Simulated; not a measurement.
# ε₂ of KTaO₃: r²SCAN, LDA and PBE compared

KTaO₃, cubic, space group Pm3̄m (No. 221), a = 3.988 Å. The same cell was run with r²SCAN, LDA and PBE on 6 × 6 × 6 k-points, from independent transitions between the bands. The plot shows ε₂.

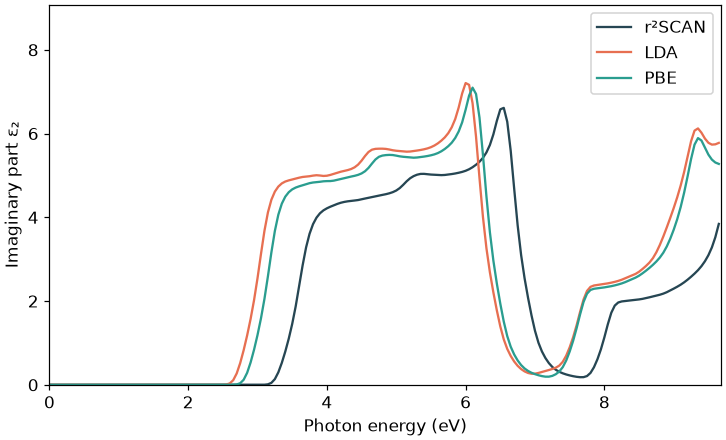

| functional | smallest vertical gap (eV) | ε∞ | one peak of ε₂ (eV) |
| --- | --- | --- | --- |
| r²SCAN | 3.27 | 4.90 | 6.5 |
| LDA | 2.69 | 5.69 | 6.0 |
| PBE | 2.83 | 5.46 | 6.1 |

r²SCAN opens the widest vertical gap, 3.27 eV, 0.58 eV more than LDA, and has the lowest ε∞. Small bumps can be left over from the k-mesh. Excitons are missing, so measured absorption is stronger near its onset. Local fields are left out. With r²SCAN the smallest gap of all, 2.63 eV on the mesh, is indirect; the weak absorption that sets in there needs phonons and is missing here. All of these functionals as a rule give too small a gap. Spin–orbit coupling, sizeable for Ta, isn't included.

Unless a measurement is named, the values are calculated.

What the underlying runs cost (SCF and optical response, KTaO3, 5 atoms, k-mesh 6×6×6, dense mesh 6×6×6), all on 4 threads of Intel Xeon Platinum 8488C (Sapphire Rapids), shared host:

| level | cutoff | wall time |
| --- | --- | --- |
| PBE | 420 eV | 6.5 s |
| LDA | 420 eV | 6.4 s |
| r2SCAN | 500 eV | 9.1 s |
